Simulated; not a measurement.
# The crystal structure of CsPbCl₃

CsPbCl₃, cubic, space group Pm3̄m (No. 221); a = 5.619 Å. This is the relaxed structure, by PBEsol.

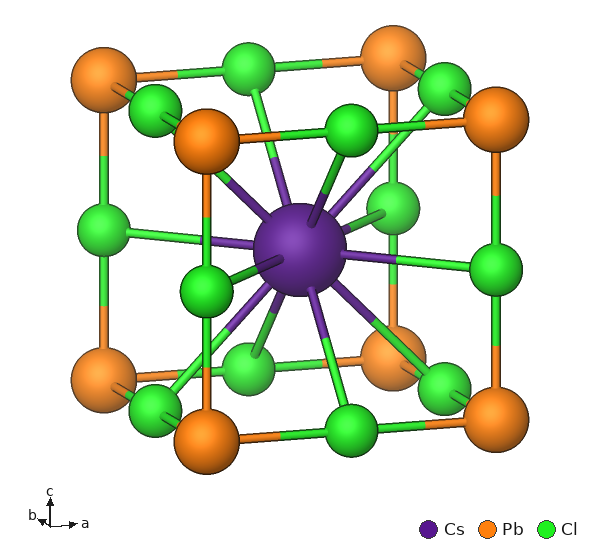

The picture shows more atoms than one cell owns: a corner is shared by eight cells, an edge by four and a face by two. That gives:

| element | place | drawn | share of each | atoms |
| --- | --- | --- | --- | --- |
| Cs | inside | 1 | 1 | 1 |
| Pb | at a corner | 8 | 1/8 | 1 |
| Cl | on an edge | 12 | 1/4 | 3 |

So the cell holds 1 Cs, 1 Pb and 3 Cl, which is one formula unit of CsPbCl₃.

Its volume is 177.39 Å³ and the atoms in it weigh 446.46 u, so the density is 446.46 × 1.6605 / 177.39 = 4.18 g/cm³.

Run time: 5.1 s on 8 threads of Arm Neoverse V1, shared host (cell relaxation, PBEsol, CsPbCl3, 5 atoms, k-mesh 6×6×6, cutoff 420 eV).
